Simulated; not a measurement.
**CHGaP (doublet): relaxing a cheap start**

Where does this start of CHGaP (doublet) end when it is relaxed?

Program: an electronic-structure code, Gaussian basis. Level of theory: UKS PBE0/def2-TZVP. These are calculated values, not measurements.

### 1 The system as given

4 atoms, charge 0, spin multiplicity 2.

Atoms are counted from 1 here; the program's logs count them from 0.

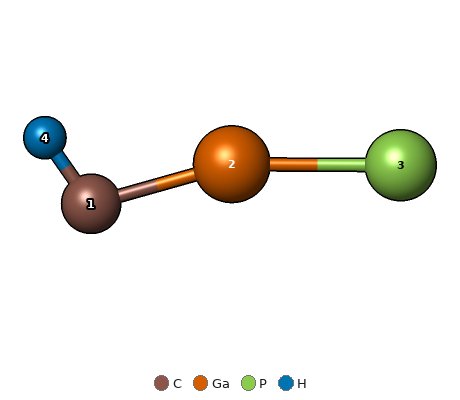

Start geometry, drawn with carbon brown, gallium orange, phosphorus green, hydrogen blue; atoms are numbered from 1 in the order of the file.

Coordinates:

```
C    -2.31105    0.60252    0.02669
Ga   -0.33718    0.23124   -0.01202
P     1.73577   -0.80926    0.01957
H    -2.47721    1.69319   -0.08771
```

The start was built by rule and, where that kept it together, relaxed with GFN2-xTB. Sticks and bond lists go by distance. No spin-orbit coupling is included. 

### 2 The run

The input, in.yaml:

```yaml
crystal:
  periodic: [false, false, false]
  atoms:
    - {symbol: C, position_ang: [-2.311049, 0.602520, 0.026691]}
    - {symbol: Ga, position_ang: [-0.337179, 0.231237, -0.012024]}
    - {symbol: P, position_ang: [1.735771, -0.809260, 0.019570]}
    - {symbol: H, position_ang: [-2.477208, 1.693194, -0.087709]}
basis:
  gaussian: {orbitals: def2-TZVP}
magnetization: {spin_polarized: true, initial_magnetization: 1}
hamiltonian: {xc: pbe0}
relax: {f_tol: 0.004, max_steps: 80}
```

The run is started by

```
$ dft run in.yaml --threads 1 --pin off --events-out ev --progress --plain --max-ram 2176MiB
```

The program printed, cut to the lines that bear on the results:

```text
Functional definition: PBE0
  name "PBE0"
  cite "Adamo & Barone, J. Chem. Phys. 110, 6158 (1999) doi:10.1063/1.478522"
  cite "Perdew, Burke & Ernzerhof, Phys. Rev. Lett. 77, 3865 (1996) doi:10.1103/PhysRevLett.77.3865"
  parent pbe
[...]
919 factors; their error is unknown
[...]
mean field -62703.46732957 eV, -2304.3099224252 hartree, gradient 2.2e-6 eV, S^2 1.625693; 12 other end points of the search recorded, 0 dependent functions left out
[...]
reference -62703.46735562 eV, -2304.3099233824 hartree; 27, 26 occupied and 95, 96 virtual orbitals, 919 factors
relax step   1: F+E_penalty+E_count = -62703.46732957 eV  Δ(F+E_penalty+E_count) = +0.000e0 eV  max|allowed force component| = 2.126e0 eV/Å  Δτ_max = 0.0000 Å  (459 SCF iters, accepted)
[...]
relax step   3: F+E_penalty+E_count = -62703.71948071 eV  Δ(F+E_penalty+E_count) = -6.491e-2 eV  max|allowed force component| = 9.182e-1 eV/Å  Δτ_max = 0.0951 Å  (128 SCF iters, accepted)
[...]
relax step   5: F+E_penalty+E_count = -62703.92038344 eV  Δ(F+E_penalty+E_count) = -1.705e-1 eV  max|allowed force component| = 1.694e0 eV/Å  Δτ_max = 0.1305 Å  (136 SCF iters, accepted)
[...]
relax step   7: F+E_penalty+E_count = -62704.06245228 eV  Δ(F+E_penalty+E_count) = -3.798e-2 eV  max|allowed force component| = 3.268e-1 eV/Å  Δτ_max = 0.1261 Å  (127 SCF iters, accepted)
[...]
relax step   9: F+E_penalty+E_count = -62704.07189830 eV  Δ(F+E_penalty+E_count) = -1.564e-3 eV  max|allowed force component| = 1.095e-1 eV/Å  Δτ_max = 0.0253 Å  (120 SCF iters, accepted)
[...]
relax step  10: F+E_penalty+E_count = -62704.07217265 eV  Δ(F+E_penalty+E_count) = -2.743e-4 eV  max|allowed force component| = 1.166e-3 eV/Å  Δτ_max = 0.0052 Å  (120 SCF iters, accepted)
919 factors; their error is unknown
[...]
mean field -62704.07217265 eV, -2304.3321499981 hartree, gradient 3.8e-6 eV, S^2 1.680705; 12 other end points of the search recorded, 0 dependent functions left out
[...]
reference -62704.07219695 eV, -2304.3321508912 hartree; 27, 26 occupied and 95, 96 virtual orbitals, 919 factors
Total energy: -62704.07219695 eV, -2304.3321508912 hartree
Atom 0 at    -1.960712     0.866881    -0.016859 Å, force    -0.000455    -0.000646     0.000090 eV/Å
Atom 1 at    -0.274930     0.114372    -0.001566 Å, force     0.000337     0.000451    -0.000064 eV/Å
Atom 2 at     1.635206    -0.823786     0.025256 Å, force     0.001166    -0.000802     0.000042 eV/Å
Atom 3 at    -2.789229     1.560224    -0.060303 Å, force    -0.001048     0.000998    -0.000068 eV/Å
Dipole moment:    -0.495103     0.292817    -0.012466 e Å
```

It took 9.4 min on 1 thread of Arm Neoverse N1, shared host; peak memory 0.46 GiB.

Step by step:

```
step  energy from step 1 (eV)  largest force component (eV/Å)
   1                   0.0000                          2.1258
   2                  -0.1872                          1.1315
   3                  -0.2522                          0.9182
   4                  -0.2825                          0.6978
   5                  -0.4531                          1.6943
   6                  -0.5571                          0.6536
   7                  -0.5951                          0.3268
   8                  -0.6030                          0.2306
   9                  -0.6046                          0.1095
  10                  -0.6048                          0.0012
```

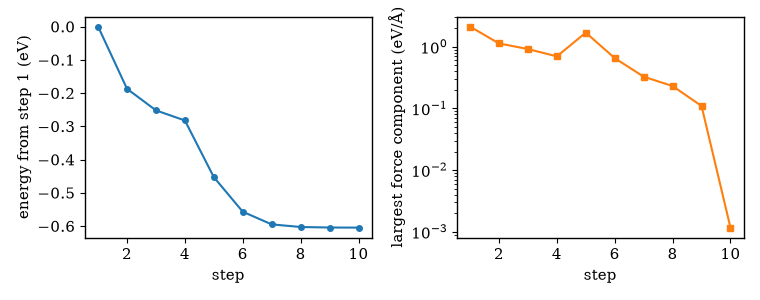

Energy and force, step by step.

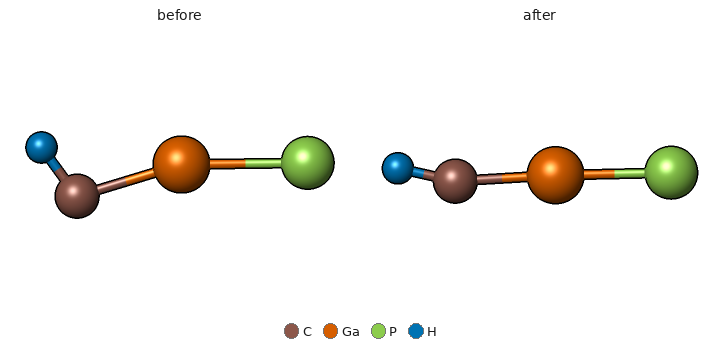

The geometry before (left) and after (right).

Close pairs (by a distance rule), those that changed most:

```
  bond  before (Å)  after (Å)  change (Å)
Ga2–P3       2.320      2.128      -0.191
C1–Ga2       2.009      1.846      -0.163
 C1–H4       1.109      1.081      -0.028
```

Mulliken charges at the end point, from the report:

| atom | value (e) |
| --- | --- |
| C1 | -0.31 |
| Ga2 | 0.27 |
| P3 | -0.15 |
| H4 | 0.19 |

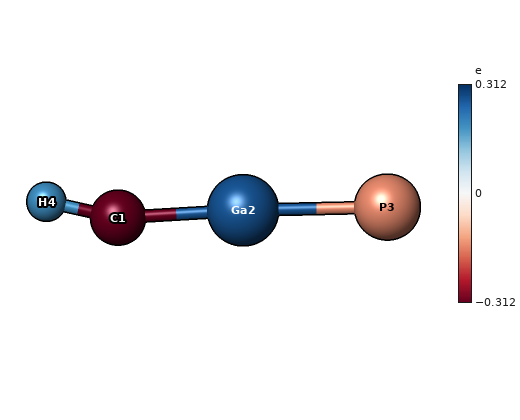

Mulliken charges at the end point, from the report, as colours on the atoms.

At the end: Bond lengths: C1–Ga2 1.846 Å, C1–H4 1.081 Å, Ga2–P3 2.128 Å. Angles: Ga2–C1–H4 164.0°, C1–Ga2–P3 177.9°.

### 3 Outcome

| quantity | value |
| --- | --- |
| steps | 10 |
| energy gained | 0.605 eV |
| shift from the start (rms) | 0.291 Å |
| total energy | -62704.0722 eV |
| dipole moment | 2.76 D |
| ⟨S²⟩ | 1.681 |

**Reading.** The bonds of the start are those of the end. Ga2–P3 went from 2.320 to 2.128 Å. The determinant is spin-contaminated (excess 0.93). No vibrations were run, so this is a stationary point, not a proven minimum, and this spin need not be the ground state's.
